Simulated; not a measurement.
Run report: Zr₃N₂, single-point calculation

The run: single-point calculation of Zr₃N₂ (R3, 20 atoms in the cell). Method and program: DFT PBEsol, scalar-relativistic, plane waves, PAW, no spin polarisation.

The structure derives from a Materials Project entry. It belongs to a series of runs on one base structure; here: the crystal above the cut slid by 0.3333 of the vector 1 a1 + 1 a2 (9.698 Å). Figures and captions count atoms from 1; the log counts them from 0 in places.

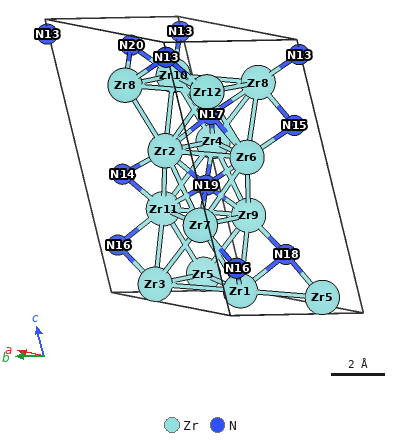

The input geometry (ball-and-stick view of the reduced cell, seen at an oblique angle; atoms are numbered from 1 in the order of the input). An atom can appear more than once, as a periodic image.

**Summary**

| quantity | value |
| --- | --- |
| outcome | converged |
| space group (tolerance 0.01 Å) | R3 (146) |
| electrons treated | 184 |
| free energy | −52602.4804 eV |
| Fermi energy | 15.945 eV |
| gap on the k-point mesh | none (metallic) |
| pressure | −0.15 GPa |
| largest force (length of the vector) | 1.762 eV/Å |
| hardware | 2 threads of Arm Neoverse V2, 24 GiB of memory available, shared host |
| wall time | 3.1 min (CPU time 6.2 min) |
| peak memory | 2.7 GiB |

**The input**
```yaml
crystal:
  lattice:
    - [-5.5989384732, 0.0, 0.0]
    - [-2.7994692366, -4.848822952, 0.0]
    - [-5.5986585263, -3.2323870072, 10.3873415886]
  atoms:
    - { symbol: Zr, position: [0.9305163543, 0.60550195, 0.0585] }
    - { symbol: Zr, position: [0.2638663543, -0.06114805, 0.5585] }
    - { symbol: Zr, position: [0.60550195, 0.2804875457, 0.0585] }
    - { symbol: Zr, position: [-0.06114805, 0.6138375457, 0.5585] }
    - { symbol: Zr, position: [0.2804875457, 0.9305163543, 0.0585] }
    - { symbol: Zr, position: [0.6138375457, 0.2638663543, 0.5585] }
    - { symbol: Zr, position: [0.0971913543, 0.4471625457, 0.3085] }
    - { symbol: Zr, position: [0.4305413543, -0.2194874543, 0.8085] }
    - { symbol: Zr, position: [0.77217695, 0.0971913543, 0.3085] }
    - { symbol: Zr, position: [0.10552695, 0.4305413543, 0.8085] }
    - { symbol: Zr, position: [0.4471625457, 0.77217695, 0.3085] }
    - { symbol: Zr, position: [-0.2194874543, 0.10552695, 0.8085] }
    - { symbol: "N", position: [0.016862818, 0.016862818, 0.9415028481] }
    - { symbol: "N", position: [0.683512818, 0.683512818, 0.4415028481] }
    - { symbol: "N", position: [0.194191082, 0.194191082, 0.6754971519] }
    - { symbol: "N", position: [0.860841082, 0.860841082, 0.1754971519] }
    - { symbol: "N", position: [-0.149812182, -0.149812182, 0.6915028481] }
    - { symbol: "N", position: [0.516837818, 0.516837818, 0.1915028481] }
    - { symbol: "N", position: [0.027516082, 0.027516082, 0.4254971519] }
    - { symbol: "N", position: [0.360866082, 0.360866082, 0.9254971519] }
basis:
  ecutwfc: 420
kpoints:
  mp_grid: { grid: [8, 8, 4] }
hamiltonian:
  xc: pbesol
scf:
  occupations: { method: gaussian, width: 0.15 }
output:
  forces: true
  stress: true
  eigenvalues: true
```

Run as:
```bash
dft run input.yaml --threads 2 --pin off --max-ram 5120MiB --backend cpu --events-out ev --progress --plain --runs-dir out
```

**Output**
```
Engine: dft, aarch64-unknown-linux-gnu
Pseudopotentials: kind: paw
Pseudopotential: Zr, paw, valence charge 12, recommended cutoff 420 eV (normal), Zr.paw
Pseudopotential: N, paw, valence charge 5, recommended cutoff 420 eV (normal), N.paw
Functional definition: PBEsol
  exchange = pbesol_x
  correlation = pbesol_c
Crystal: 20 atoms, lattice volume = 281.998 Å³
Basis set: ecut = 420 eV, 5545 PW (Γ), exchange–correlation on 80×80×180 points (8 copies of the dense FFT grid, shifted against one another)
Bands: 112, of which v1, the nominal top of the filled ones, is band 92 counted from 1 (91 counted from 0)
Symmetry: 1 space group operations
Space group: P1 (ITA 1), of the structure as read, at distance tolerance 6.6e-5 Å
k-points: 132 of 256 (time reversal used)
Non-local potential: Zr, projectors of the file, l = 0: 3, l = 1: 2, l = 2: 2, l = 3: 2
Non-local potential: N, projectors of the file, l = 0: 2, l = 1: 2, l = 2: 1
PAW form: soft (Blöchl's): semilocal exchange-correlation on the pseudo side does not see the compensation charge
PAW frozen core: Zr, regenerated for the run's functional, and the local potential with it (the file was generated under x = pbe(κ = 0.804, μ = 0.2195149727645171), c = pbe(β = 0.06672455060314922))
PAW frozen core: N, regenerated for the run's functional, and the local potential with it (the file was generated under x = pbe(κ = 0.804, μ = 0.2195149727645171), c = pbe(β = 0.06672455060314922))
PAW one-centre angular grid: Zr, 590 points (default); XC on 64 Gauss nodes
PAW one-centre angular grid: N, 110 points (default); XC on 64 Gauss nodes
Initial density: superposition of atomic densities (neutral atoms: chi_scale 0, normalization atom), corrected by the library's trained network
Initial wavefunctions: pseudopotential atomic-orbital guess
Functional: x = pbesol(κ = 0.804, μ = 0.12345679012345678), c = pbesol(β = 0.046)
SCF iter   1: F=—  HF=-52602.500738 eV  |F-HF|=—  |Δ(HF+E_count)|=         —  Δρ=6.17e-3  dr2=1.44e-1  ethr=1.77e-3  ⟨swp⟩=5.3  Hψ=56595  notcnv=0
preconditioner: auto → Kerker (q_TF=auto, 2.541 Å⁻¹)  [metal: Δε(μ)=0.002 eV  Ē_g=17.081 eV  σ=0.150 eV  W_gap=0.01  n_scr=68 (ndim 8)  ℏωp=28.0 eV  f_vac=0.000  D(μ)=9.43/eV (n_scr^D=68)]
SCF iter   2: F=—  HF=-52602.484782 eV  |F-HF|=—  |Δ(HF+E_count)|=   1.60e-2  Δρ=3.06e-3  dr2=3.17e-2  ethr=7.84e-5  ⟨swp⟩=1.0  Hψ=17034  notcnv=0
SCF iter   3: F=—  HF=-52602.480769 eV  |F-HF|=—  |Δ(HF+E_count)|=   4.01e-3  Δρ=1.22e-3  dr2=4.06e-3  ethr=1.72e-5  ⟨swp⟩=2.1  Hψ=18097  notcnv=0
SCF iter   4: F=—  HF=-52602.480018 eV  |F-HF|=—  |Δ(HF+E_count)|=   7.51e-4  Δρ=2.95e-4  dr2=3.50e-4  ethr=2.20e-6  ⟨swp⟩=2.0  Hψ=19169  notcnv=0
SCF iter   5: F=—  HF=-52602.479943 eV  |F-HF|=—  |Δ(HF+E_count)|=   7.47e-5  Δρ=9.21e-5  dr2=2.72e-5  ethr=1.90e-7  ⟨swp⟩=2.0  Hψ=18213  notcnv=0
SCF iter   6: F=—  HF=-52602.480377 eV  |F-HF|=—  |Δ(HF+E_count)|=   4.34e-4  Δρ=3.66e-5  dr2=5.23e-6  ethr=1.48e-8  ⟨swp⟩=2.0  Hψ=19310  notcnv=0
SCF iter   7: F=—  HF=-52602.480376 eV  |F-HF|=—  |Δ(HF+E_count)|=   8.38e-7  Δρ=1.60e-5  dr2=6.70e-7  ethr=2.84e-9  ⟨swp⟩=2.0  Hψ=19273  notcnv=0
SCF iter   8: F=-52602.480376 eV  HF=-52602.480376 eV  |F-HF|=2.45e-8  |Δ(HF+E_count)|=   1.30e-7  Δρ=2.97e-6  dr2=3.99e-8  ethr=5.43e-11  ⟨swp⟩=10.9  Hψ=57105  notcnv=0
SCF 1 converged in 8 iterations: F = -52602.480376 eV  dr2 = 3.99e-8
  greatest PAW one-centre occupation: 0.996 electrons in one spin orbital (limit 2), on the Zr atom at site 4 (counted from 0), in its partial waves of l = 0
```

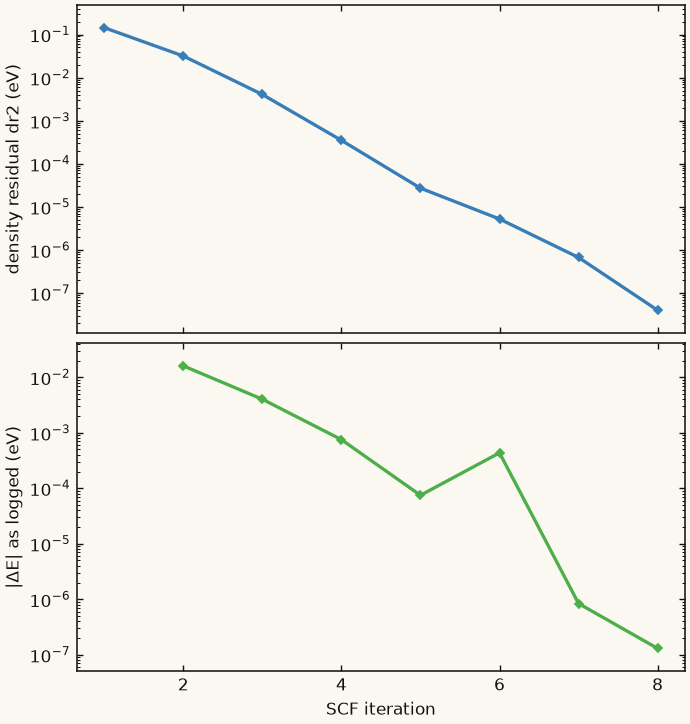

Convergence of the self-consistent field: density residual dr2 and size of the energy change against the SCF iteration. The residual falls at every step.

```
SCF converged after 8 iterations
Free energy (F): -52602.480376 eV
Harris-Foulkes:  -52602.480376 eV  (|F-HF|=2.45e-8)
Internal energy: -52602.374205 eV  (E = F + TS)
E sigma→0 (E₀):  -52602.427291 eV
Entropy (-TS):   -0.106171 eV (-5.309 meV/atom)
Fermi energy:    15.945107 eV
--- Per-component energies (eV) ---
  E_band       = -609.746978
  E_kinetic    = 5076.080049
  E_local      = -7865.362981  (includes V_loc(G=0)·N_el)
  E_nonlocal   = 1327.103671
  E_hartree    = 2448.935858
  E_xc         = -2423.291349
  E_vxc        = -2921.027241  (∫ρ·V_xc dr)
  E_paw        = -35775.148690  (= ΣΔE_a)
  E_vpaw       = -1124.414697  (= ΣTr[D̂ρ^β])
  E_aug_tail   = 0.000994  (compensation charges beyond the density's cutoff)
  E_ewald      = -15392.905194
  E_core_change = 2.213436  (= ΣΔE_core)
  E_smearing   = -0.106171  (= −TS)
  E_closure    = -0.000000  (closes the sum)
  Σ components = -52602.480376   (vs F -52602.480376, Δ=0.00e0)
--- Forces (eV/Å), atoms counted from 1 ---
  atom   1  Zr    -1.34150627    -0.80472398    -0.08631008
  atom   2  Zr    -0.01463074     0.00205502     0.00037894
  atom   3  Zr    -0.02680855     1.56256314    -0.08556529
  atom   4  Zr     0.00912036     0.01169325     0.00052379
  atom   5  Zr     1.36518973    -0.75993759    -0.08542185
  atom   6  Zr     0.00560476    -0.01372974     0.00037093
  atom   7  Zr     0.21221907    -0.21150011     0.07412934
  atom   8  Zr     0.18290588    -0.18050744     0.00612987
  atom   9  Zr     0.07707854     0.28952113     0.07397773
  atom  10  Zr     0.06507315     0.24848054     0.00610380
  atom  11  Zr    -0.28933344    -0.07792223     0.07395069
  atom  12  Zr    -0.24767957    -0.06770091     0.00637822
  atom  13  N      0.00156299     0.00076205    -1.76152842
  atom  14  N     -0.00001133     0.00000136     0.11576285
  atom  15  N     -0.00005500     0.00007843    -0.11942668
  atom  16  N      0.00006527     0.00021389     1.71556361
  atom  17  N      0.00000863    -0.00005743     0.08269132
  atom  18  N     -0.00016601    -0.00007967    -0.80412540
  atom  19  N      0.00001601    -0.00001377    -0.10708980
  atom  20  N      0.00134698     0.00080408     0.89350122
  max |Σ_I F_I| component: 5.20e-6 eV/Å
--- Stress (GPa, compression-positive) ---
       -1.085287       0.000170      -0.002840
        0.000170      -1.083831      -0.001453
       -0.002840      -0.001453       1.705056
  P = ⅓ Tr σ = -0.1547 GPa (-1.547 kbar)
--- Band table (eV; the first three rows and the last of 132) ---
  k-point 0: bands = ["-32.5658", "-32.4897", "-32.4787", "-32.4009", "-32.3850", "-32.3850", "-32.3766", "-32.3765", "-32.3734", "-32.3734", "-32.3583", "-32.3583", "-11.4527", "-11.2268", "-11.0883", "-11.0686", "-10.9943", "-10.9942", "-10.9743", "-10.9743", "-10.9283", "-10.8865", "-10.8569", "-10.8569", "-10.8183", "-10.8182", "-10.8052", "-10.7322", "-10.6264", "-10.6184", "-10.5928", "-10.4942", "-10.4941", "-10.4636", "-10.4636", "-10.3657", "-10.3657", "-10.3565", "-10.3564", "-10.2768", "-10.2768", "-10.2266", "-10.2266", "-10.2088", "-10.2088", "-10.1592", "-10.1592", "-10.1528", "0.6047", "1.4584", "1.4821", "1.6500", "1.8002", "1.8990", "1.9313", "2.5788", "9.4231", "10.2253", "10.2254", "10.2761", "10.2761", "10.6941", "10.8572", "11.0117", "11.0118", "11.1096", "11.1097", "11.3018", "11.7205", "11.8172", "11.8541", "11.8542", "12.1252", "12.1253", "12.2331", "12.2333", "12.2846", "12.3471", "12.3472", "12.9956", "13.6769", "14.7915", "14.9433", "15.4100", "15.4102", "15.4775", "15.4775", "15.5776", "15.5777", "15.5833", "15.7463", "15.7463", "16.4428", "16.5240", "16.8584", "16.9342", "16.9343", "17.0644", "17.2644", "17.2646", "17.6134", "17.6135", "17.8119", "17.8122", "18.5447", "18.5448", "19.0540", "19.0541", "19.2490", "19.2614", "19.2614", "19.5947"]
  k-point 1: bands = ["-32.5599", "-32.5156", "-32.4527", "-32.4070", "-32.3850", "-32.3850", "-32.3768", "-32.3766", "-32.3734", "-32.3732", "-32.3583", "-32.3583", "-11.4138", "-11.2167", "-11.1725", "-11.0645", "-11.0366", "-11.0357", "-10.9916", "-10.9182", "-10.9136", "-10.8948", "-10.8940", "-10.8691", "-10.7716", "-10.7680", "-10.7572", "-10.6951", "-10.6809", "-10.6027", "-10.5731", "-10.5591", "-10.4987", "-10.4436", "-10.4377", "-10.3907", "-10.3837", "-10.3263", "-10.3189", "-10.2747", "-10.2688", "-10.2426", "-10.2377", "-10.2020", "-10.1947", "-10.1935", "-10.1636", "-10.1633", "0.6751", "1.1650", "1.5976", "1.6943", "1.8106", "1.9191", "2.0365", "2.5048", "9.5241", "10.0225", "10.0302", "10.2615", "10.5682", "10.5815", "10.8821", "10.9328", "11.2471", "11.2762", "11.2868", "11.3325", "11.5946", "11.6241", "11.6745", "11.9003", "11.9646", "12.1003", "12.1517", "12.1535", "12.3175", "12.5162", "12.5378", "13.0103", "13.7267", "14.4546", "15.1978", "15.3305", "15.3942", "15.4408", "15.4495", "15.5313", "15.5824", "15.6534", "15.8106", "15.8187", "16.4385", "16.6202", "16.7753", "16.7986", "17.0816", "17.1320", "17.2046", "17.3080", "17.6161", "17.8692", "17.9579", "17.9865", "18.2789", "18.3380", "18.8186", "18.8837", "19.0510", "19.0515", "19.2127", "19.4441"]
  k-point 2: bands = ["-32.5466", "-32.5375", "-32.4306", "-32.4205", "-32.3850", "-32.3850", "-32.3769", "-32.3768", "-32.3732", "-32.3732", "-32.3583", "-32.3583", "-11.3173", "-11.2942", "-11.1906", "-11.1418", "-11.0523", "-11.0523", "-10.9506", "-10.9388", "-10.9388", "-10.8587", "-10.8057", "-10.8057", "-10.7935", "-10.7935", "-10.7866", "-10.7309", "-10.6342", "-10.6054", "-10.5465", "-10.5464", "-10.5260", "-10.5259", "-10.3421", "-10.3421", "-10.3377", "-10.3313", "-10.3220", "-10.3220", "-10.2649", "-10.2649", "-10.2513", "-10.2513", "-10.1783", "-10.1783", "-10.1736", "-10.1735", "0.8551", "0.8943", "1.6178", "1.6996", "1.8031", "1.9375", "2.2574", "2.3373", "9.7507", "9.8960", "9.9490", "9.9491", "10.7323", "10.7323", "11.0106", "11.0107", "11.1816", "11.1817", "11.3602", "11.4604", "11.5612", "11.5613", "11.6848", "11.8375", "11.8376", "11.8751", "12.1022", "12.2888", "12.2889", "12.6300", "12.6301", "13.0217", "13.7515", "14.2921", "15.2816", "15.3197", "15.3198", "15.4034", "15.4035", "15.5945", "15.6304", "15.6305", "15.8607", "15.8608", "16.4230", "16.6357", "16.8478", "16.8481", "16.9034", "17.0278", "17.5448", "17.5448", "17.6686", "17.6686", "18.1037", "18.1040", "18.3822", "18.3826", "18.4567", "18.4571", "18.8595", "18.8595", "19.1688", "19.4194"]
  k-point 131: bands = ["-32.4811", "-32.4746", "-32.4457", "-32.4296", "-32.4142", "-32.4096", "-32.4039", "-32.4007", "-32.3715", "-32.3688", "-32.3666", "-32.3585", "-11.3382", "-11.3275", "-11.1264", "-11.1084", "-11.1016", "-11.0830", "-11.0489", "-11.0117", "-10.8932", "-10.8424", "-10.7649", "-10.7493", "-10.7223", "-10.7143", "-10.6258", "-10.6097", "-10.5600", "-10.5334", "-10.5164", "-10.5061", "-10.4467", "-10.4411", "-10.4185", "-10.4122", "-10.3689", "-10.3662", "-10.3535", "-10.3396", "-10.3350", "-10.3184", "-10.3090", "-10.2966", "-10.2729", "-10.2654", "-10.2352", "-10.2254", "1.3464", "1.4556", "1.5215", "1.5803", "1.7639", "1.8182", "1.9100", "2.0167", "9.9582", "10.0550", "10.3525", "10.3634", "10.4777", "10.6365", "10.7320", "10.9054", "10.9957", "11.1875", "11.3350", "11.5084", "11.5830", "11.6392", "11.6627", "11.8291", "11.8576", "11.9167", "12.1303", "12.1778", "12.2207", "12.3643", "12.3962", "13.2539", "14.0578", "14.1935", "14.4448", "14.4654", "14.6253", "14.7651", "14.8065", "15.0256", "15.2755", "15.3044", "15.5932", "15.6924", "15.9313", "16.1823", "16.9009", "17.1773", "17.1953", "17.4777", "17.8042", "17.8239", "18.0120", "18.0603", "18.2626", "18.2999", "19.2289", "19.3018", "19.3083", "19.4237", "19.5223", "19.6555", "19.7540", "19.9878"]
```

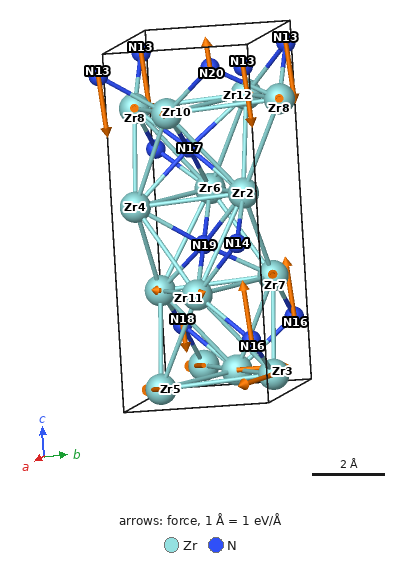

Forces on the atoms as orange arrows (ball-and-stick view of the reduced cell, seen slightly off an axis; atoms are numbered from 1 in the order of the input); the smallest are left out. The largest act on N13 (1.76 eV/Å); N16 (1.72 eV/Å); Zr1, Zr3, Zr5 (1.57 eV/Å); N20 (0.89 eV/Å), among others. The geometry is not a stationary point of this energy.

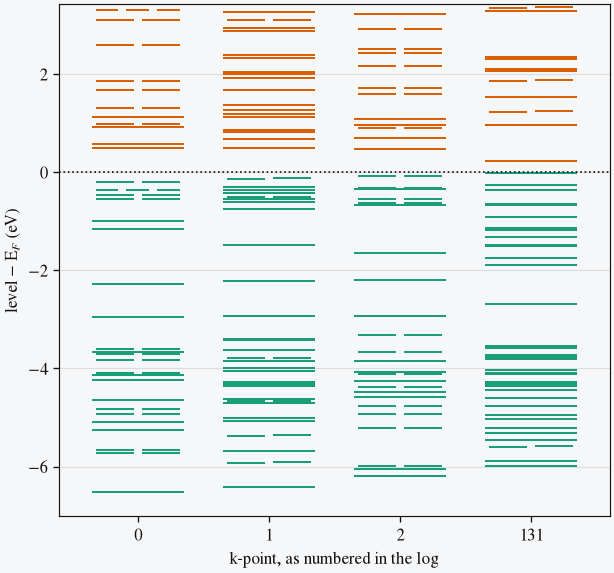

Kohn–Sham levels near the Fermi level (dotted) at the few k-points that the log prints; levels within 0.02 eV of each other stand side by side. The system is metallic on the full mesh.
